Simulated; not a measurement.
MgTi$_{16}$: geometry relaxation (part 1 of 3)

- system: MgTi$_{16}$ (slab, 17 atoms in the cell)
- method: DFT LDA, scalar-relativistic, plane waves, PAW, PAW set soft_1, no spin polarisation

The structure derives from an entry of the Crystallography Open Database. The input holds or restrains some coordinates. Forces given for the steps count only the free coordinates. Figures and captions count atoms from 1; the log counts them from 0 in places.

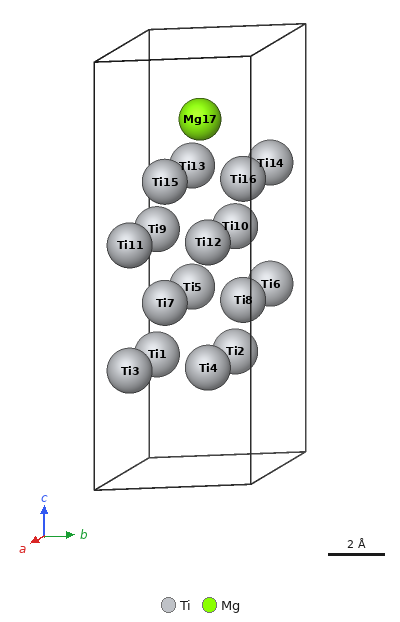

The structure as given in the input (spheres-only view of the cell of the calculation, with the vacuum cut short, seen slightly off an axis; atoms are numbered from 1 in the order of the input). An atom can appear more than once, as a periodic image.

**Results in brief**

```tsv
quantity	value
outcome	converged under the restraints of the input
electrons treated	202
free energy	−41098.5858 eV
work function, top face	3.11 eV
work function, bottom face	4.72 eV
Fermi energy	3.914 eV
gap on the k-point mesh	none (metallic)
final volume	632.02 Å³
work function (upper face)	3.11 eV
largest force (length of the vector) at the end, held atoms and coordinates included	0.790 eV/Å
hardware	4 threads of Arm Neoverse N1, 98 GiB of memory available, shared host
wall time	2.6 min (CPU time 10 min)
peak memory	1.8 GiB
```

Notes on the run: the PAW datasets were made with another functional; the exchange-correlation potential is rough where the density is thin.

**Input**
```yaml
crystal:
  lattice:
    - [5.728231682, 0.0, 0.0]
    - [-2.864115841, 4.9607941554, 0.0]
    - [0.0, 0.0, 22.2412389664]
  atoms:
    - { symbol: Ti, position: [0.3333333333, 0.1666666667, 0.1798460961] }
    - { symbol: Ti, position: [0.3333333333, 0.6666666667, 0.1798460961] }
    - { symbol: Ti, position: [0.8333333333, 0.1666666667, 0.1798460961] }
    - { symbol: Ti, position: [0.8333333333, 0.6666666667, 0.1798460961] }
    - { symbol: Ti, position: [0.1666666667, 0.3333333333, 0.2818047811] }
    - { symbol: Ti, position: [0.1666666667, 0.8333333333, 0.2818047811] }
    - { symbol: Ti, position: [0.6666666667, 0.3333333333, 0.2818047811] }
    - { symbol: Ti, position: [0.6666666667, 0.8333333333, 0.2818047811] }
    - { symbol: Ti, position: [0.3333333333, 0.1666666667, 0.3878689228] }
    - { symbol: Ti, position: [0.3333333333, 0.6666666667, 0.3878689228] }
    - { symbol: Ti, position: [0.8333333333, 0.1666666667, 0.3878689228] }
    - { symbol: Ti, position: [0.8333333333, 0.6666666667, 0.3878689228] }
    - { symbol: Ti, position: [0.1666666667, 0.3333333333, 0.4829424738] }
    - { symbol: Ti, position: [0.1666666667, 0.8333333333, 0.4829424738] }
    - { symbol: Ti, position: [0.6666666667, 0.3333333333, 0.4829424738] }
    - { symbol: Ti, position: [0.6666666667, 0.8333333333, 0.4829424738] }
    - { symbol: Mg, position: [0.5, 0.5, 0.5762104577] }
basis:
  ecutwfc: 420
kpoints:
  mp_grid: { grid: [6, 6, 1] }
hamiltonian:
  xc: lda
  pseudopotentials: { kind: paw, paw: { folder: soft_1 } }
scf:
  occupations: { method: gaussian, width: 0.1 }
output:
  forces: true
  eigenvalues: true
  write_density: true
  write_potential: true
  elf: true
  volumetric_format: npy
relax:
  adjacent_minimum: "off"
  f_tol: 0.025
  max_steps: 16
  constraints:
    - { sites: [0, 1, 2, 3, 4, 5, 6, 7, 8, 9, 10, 11, 12, 13, 14, 15] }
    - { sites: [16], fix: xy }
efield:
  axis: 3
  dipole_correction: true
  ramp_width: 0.04
```

Command:
```bash
dft run input.yaml --threads 4 --pin off --max-ram 12288MiB --backend cpu --events-out ev --progress --plain --runs-dir out
```

**Output**
```
Warning: [file] the record states the generating functional pbe (its physics header spells it `PBE`), which answers neither for hamiltonian.xc's functional nor for the lda family's — results may be inconsistent (PPs are generated against a specific XC)
Warning: [file] the record states the generating functional pbe (its physics header spells it `PBE`), which answers neither for hamiltonian.xc's functional nor for the lda family's — results may be inconsistent (PPs are generated against a specific XC)
Engine: dft, aarch64-unknown-linux-gnu
Pseudopotentials: kind: paw
Pseudopotential: Ti, paw, valence charge 12, recommended cutoff 420 eV (normal), [file]
Pseudopotential: Mg, paw, valence charge 10, recommended cutoff 420 eV (normal), [file]
Functional definition: SPW92
  exchange = slater_x
  correlation = pw_c
Crystal: 17 atoms, lattice volume = 632.020 Å³
Basis set: ecut = 420 eV, 12387 PW (Γ)
Bands: 122, of which v1, the nominal top of the filled ones, is band 101 counted from 1 (100 counted from 0)
Symmetry: 6 space group operations
Space group: P3m1 (ITA 156), of the structure as read, at distance tolerance 8.6e-5 Å
k-points: 7 of 36 (time reversal used)
Non-local potential: Ti, projectors of the file, l = 0: 3, l = 1: 2, l = 2: 3, l = 3: 1
Non-local potential: Mg, projectors of the file, l = 0: 3, l = 1: 2, l = 2: 1
PAW form: soft (Blöchl's): semilocal exchange-correlation on the pseudo side does not see the compensation charge
PAW frozen core: Ti, regenerated for the run's functional, and the local potential with it (the file was generated under x = pbe(κ = 0.804, μ = 0.2195149727645171), c = pbe(β = 0.06672455060314922))
PAW frozen core: Mg, regenerated for the run's functional, and the local potential with it (the file was generated under x = pbe(κ = 0.804, μ = 0.2195149727645171), c = pbe(β = 0.06672455060314922))
PAW one-centre angular grid: Ti, 590 points (default); XC on 64 Gauss nodes
PAW one-centre angular grid: Mg, 110 points (default); XC on 64 Gauss nodes
Initial density: superposition of atomic densities (neutral atoms: chi_scale 0, normalization atom)
Initial wavefunctions: pseudopotential atomic-orbital guess
Functional: x = slater, c = lda
SCF iter   1: F=—  HF=-41116.151109 eV  |F-HF|=—  |Δ(HF+E_count)|=         —  Δρ=6.14e-2  dr2=3.28e2  ethr=3.10e-3  p=-0.000 e·Å  D=-6.85e-8 V/Å  ΔV_dip=0.00 eV  dr2_dipole=2.96e0  V_vac-E_F(+/−)=8.73/8.73 eV  ⟨swp⟩=11.0  Hψ=4587  notcnv=0
efield: sawtooth ramp at fractional position 0.8580 (placed from the atoms, in the widest stretch of the axis that holds none; the zero of the levels goes with the place), width 0.0400; the density the first Hamiltonian is built on has a dipole p = -0.000 e·Å; the dipole correction subtracts the counter field D = -6.85e-8 V/Å, which shifts the + side's vacuum level by +0.00 eV against the − side's; the planar-averaged density in the ramp window peaks in size at 8.0e-7 e/Å³
preconditioner: auto → LDOS  [metal: Δε(μ)=0.022 eV  Ē_g=2.771 eV  σ=0.100 eV  W_gap=0.12  n_scr=110 (ndim 8)  ℏωp=12.0 eV  f_vac=0.467  D(μ)=21.57/eV (n_scr^D=160)  β→1.0]
SCF iter   2: F=—  HF=-41132.257871 eV  |F-HF|=—  |Δ(HF+E_count)|=    1.61e1  Δρ=7.33e-2  dr2=1.26e3  ethr=3.10e-3  p=0.668 e·Å  D=1.91e-1 V/Å  ΔV_dip=-4.25 eV  dr2_dipole=3.40e2  V_vac-E_F(+/−)=-3.05/1.20 eV  ⟨swp⟩=20.7  Hψ=10377  notcnv=0  defer=43  recentre
SCF iter   3: F=—  HF=-41102.632043 eV  |F-HF|=—  |Δ(HF+E_count)|=    2.96e1  Δρ=3.05e-2  dr2=9.23e1  ethr=3.10e-3  p=0.116 e·Å  D=3.31e-2 V/Å  ΔV_dip=-0.74 eV  dr2_dipole=2.15e0  V_vac-E_F(+/−)=6.52/7.22 eV  ⟨swp⟩=13.9  Hψ=5471  notcnv=0  defer=34
SCF iter   4: F=—  HF=-41099.015160 eV  |F-HF|=—  |Δ(HF+E_count)|=    3.62e0  Δρ=1.45e-2  dr2=7.95e0  ethr=3.10e-3  p=-0.460 e·Å  D=-1.32e-1 V/Å  ΔV_dip=2.93 eV  dr2_dipole=4.34e0  V_vac-E_F(+/−)=7.60/4.73 eV  ⟨swp⟩=7.9  Hψ=2270  notcnv=0  defer=45
SCF iter   5: F=—  HF=-41098.653304 eV  |F-HF|=—  |Δ(HF+E_count)|=   3.62e-1  Δρ=5.02e-3  dr2=1.14e0  ethr=3.10e-3  p=-0.319 e·Å  D=-9.15e-2 V/Å  ΔV_dip=2.03 eV  dr2_dipole=1.11e0  V_vac-E_F(+/−)=7.08/5.10 eV  ⟨swp⟩=2.4  Hψ=1030  notcnv=0  defer=42
SCF iter   6: F=—  HF=-41098.586775 eV  |F-HF|=—  |Δ(HF+E_count)|=   6.65e-2  Δρ=2.77e-3  dr2=1.02e0  ethr=5.64e-4  p=-0.223 e·Å  D=-6.40e-2 V/Å  ΔV_dip=1.42 eV  dr2_dipole=1.81e-1  V_vac-E_F(+/−)=6.54/5.17 eV  ⟨swp⟩=3.0  Hψ=1222  notcnv=0  defer=47
SCF iter   7: F=—  HF=-41098.506240 eV  |F-HF|=—  |Δ(HF+E_count)|=   8.05e-2  Δρ=1.31e-3  dr2=3.51e-1  ethr=5.07e-4  p=-0.175 e·Å  D=-5.01e-2 V/Å  ΔV_dip=1.11 eV  dr2_dipole=3.45e-1  V_vac-E_F(+/−)=6.03/4.97 eV  ⟨swp⟩=1.9  Hψ=937  notcnv=0  defer=43
SCF iter   8: F=—  HF=-41098.442982 eV  |F-HF|=—  |Δ(HF+E_count)|=   6.33e-2  Δρ=1.01e-3  dr2=1.64e-1  ethr=1.74e-4  p=-0.082 e·Å  D=-2.36e-2 V/Å  ΔV_dip=0.53 eV  dr2_dipole=2.25e-1  V_vac-E_F(+/−)=5.35/4.86 eV  ⟨swp⟩=1.9  Hψ=995  notcnv=0  defer=43
SCF iter   9: F=—  HF=-41098.394328 eV  |F-HF|=—  |Δ(HF+E_count)|=   4.87e-2  Δρ=8.02e-4  dr2=3.24e-2  ethr=8.12e-5  p=0.067 e·Å  D=1.91e-2 V/Å  ΔV_dip=-0.42 eV  dr2_dipole=4.46e-2  V_vac-E_F(+/−)=4.34/4.79 eV  ⟨swp⟩=2.3  Hψ=1030  notcnv=0  defer=43
SCF iter  10: F=—  HF=-41098.384766 eV  |F-HF|=—  |Δ(HF+E_count)|=   9.56e-3  Δρ=4.12e-4  dr2=5.09e-3  ethr=1.60e-5  p=0.232 e·Å  D=6.66e-2 V/Å  ΔV_dip=-1.48 eV  dr2_dipole=3.75e-3  V_vac-E_F(+/−)=3.25/4.73 eV  ⟨swp⟩=3.4  Hψ=1231  notcnv=0  defer=43
SCF iter  11: F=—  HF=-41098.384780 eV  |F-HF|=—  |Δ(HF+E_count)|=   1.43e-5  Δρ=2.53e-4  dr2=1.06e-3  ethr=2.52e-6  p=0.227 e·Å  D=6.49e-2 V/Å  ΔV_dip=-1.44 eV  dr2_dipole=4.33e-4  V_vac-E_F(+/−)=3.29/4.73 eV  ⟨swp⟩=2.7  Hψ=1141  notcnv=0  defer=43
SCF iter  12: F=—  HF=-41098.384713 eV  |F-HF|=—  |Δ(HF+E_count)|=   6.65e-5  Δρ=4.20e-5  dr2=1.75e-5  ethr=5.25e-7  p=0.225 e·Å  D=6.45e-2 V/Å  ΔV_dip=-1.43 eV  dr2_dipole=1.95e-6  V_vac-E_F(+/−)=3.30/4.73 eV  ⟨swp⟩=2.3  Hψ=1213  notcnv=0  defer=43
SCF iter  13: F=-41098.384712 eV  HF=-41098.384712 eV  |F-HF|=1.46e-7  |Δ(HF+E_count)|=   1.11e-6  Δρ=1.94e-5  dr2=3.53e-6  ethr=7.74e-9  p=0.226 e·Å  D=6.48e-2 V/Å  ΔV_dip=-1.44 eV  dr2_dipole=2.11e-7  V_vac-E_F(+/−)=3.29/4.73 eV  ⟨swp⟩=36.7  Hψ=12344  notcnv=0
SCF 1 converged in 13 iterations: F = -41098.384712 eV  dr2 = 3.53e-6
  greatest PAW one-centre occupation: 1.000 electrons in one spin orbital (limit 2), on the Mg atom at site 16 (counted from 0), in its partial waves of l = 1
relax step   1: F+E_penalty+E_count = -41098.38471234 eV  Δ(F+E_penalty+E_count) = +0.000e0 eV  max|allowed force component| = 1.622e0 eV/Å  Δτ_max = 0.0000 Å  (13 SCF iters, dr2 threshold 1.56e-5 eV, accepted)
Initial density: handed on by an earlier stage of this run
Initial wavefunctions: those handed on with the density
iter 1 solved again at ethr=1.79e-3 eV; its pass at ethr=3.10e-3 eV (dr2=3.62e0 eV) is discarded
SCF iter   1: F=—  HF=-41098.610950 eV  |F-HF|=—  |Δ(HF+E_count)|=         —  Δρ=5.38e-3  dr2=2.50e0  ethr=1.79e-3  p=0.226 e·Å  D=6.48e-2 V/Å  ΔV_dip=-1.44 eV  dr2_dipole=1.22e0  V_vac-E_F(+/−)=3.27/4.71 eV  ⟨swp⟩=1.0  Hψ=2646  notcnv=0  defer=23
efield: sawtooth ramp at fractional position 0.8580 (handed on by an earlier solve), width 0.0400; the density the first Hamiltonian is built on has a dipole p = 0.226 e·Å; the dipole correction subtracts the counter field D = 6.48e-2 V/Å, which shifts the + side's vacuum level by -1.44 eV against the − side's; the planar-averaged density in the ramp window peaks in size at 8.4e-6 e/Å³
preconditioner: auto → LDOS  [metal: Δε(μ)=0.022 eV  Ē_g=2.279 eV  σ=0.100 eV  W_gap=0.12  n_scr=110 (ndim 8)  ℏωp=12.0 eV  f_vac=0.476  D(μ)=29.56/eV (n_scr^D=278)  β→1.0]
SCF iter   2: F=—  HF=-41098.576289 eV  |F-HF|=—  |Δ(HF+E_count)|=   3.47e-2  Δρ=1.88e-3  dr2=6.34e-2  ethr=1.24e-3  p=0.241 e·Å  D=6.91e-2 V/Å  ΔV_dip=-1.54 eV  dr2_dipole=1.32e-4  V_vac-E_F(+/−)=3.19/4.73 eV  ⟨swp⟩=1.7  Hψ=821  notcnv=0  defer=23
SCF iter   3: F=—  HF=-41098.573411 eV  |F-HF|=—  |Δ(HF+E_count)|=   2.88e-3  Δρ=8.97e-4  dr2=1.75e-2  ethr=3.14e-5  p=0.246 e·Å  D=7.05e-2 V/Å  ΔV_dip=-1.57 eV  dr2_dipole=3.51e-3  V_vac-E_F(+/−)=3.16/4.73 eV  ⟨swp⟩=2.0  Hψ=1262  notcnv=0  defer=26
SCF iter   4: F=—  HF=-41098.571864 eV  |F-HF|=—  |Δ(HF+E_count)|=   1.55e-3  Δρ=2.54e-4  dr2=1.73e-3  ethr=8.66e-6  p=0.247 e·Å  D=7.07e-2 V/Å  ΔV_dip=-1.57 eV  dr2_dipole=5.60e-4  V_vac-E_F(+/−)=3.15/4.73 eV  ⟨swp⟩=2.0  Hψ=1076  notcnv=0  defer=26
SCF iter   5: F=—  HF=-41098.571790 eV  |F-HF|=—  |Δ(HF+E_count)|=   7.39e-5  Δρ=8.05e-5  dr2=1.38e-4  ethr=8.56e-7  p=0.247 e·Å  D=7.08e-2 V/Å  ΔV_dip=-1.57 eV  dr2_dipole=4.14e-5  V_vac-E_F(+/−)=3.15/4.73 eV  ⟨swp⟩=2.0  Hψ=1099  notcnv=0  defer=27
SCF iter   6: F=-41098.571790 eV  HF=-41098.571795 eV  |F-HF|=5.15e-6  |Δ(HF+E_count)|=   5.13e-6  Δρ=2.79e-5  dr2=8.78e-6  ethr=4.95e-8  p=0.248 e·Å  D=7.09e-2 V/Å  ΔV_dip=-1.58 eV  dr2_dipole=2.19e-6  V_vac-E_F(+/−)=3.15/4.73 eV  ⟨swp⟩=21.9  Hψ=9114  notcnv=0
SCF 2 converged in 6 iterations: F = -41098.571790 eV  dr2 = 8.78e-6
  greatest PAW one-centre occupation: 1.000 electrons in one spin orbital (limit 2), on the Mg atom at site 16 (counted from 0), in its partial waves of l = 0
relax step   2: F+E_penalty+E_count = -41098.57178972 eV  Δ(F+E_penalty+E_count) = -1.871e-1 eV  max|allowed force component| = 3.734e-1 eV/Å  Δτ_max = 0.1950 Å  (6 SCF iters, dr2 threshold 1.00e-4 eV, accepted)
```
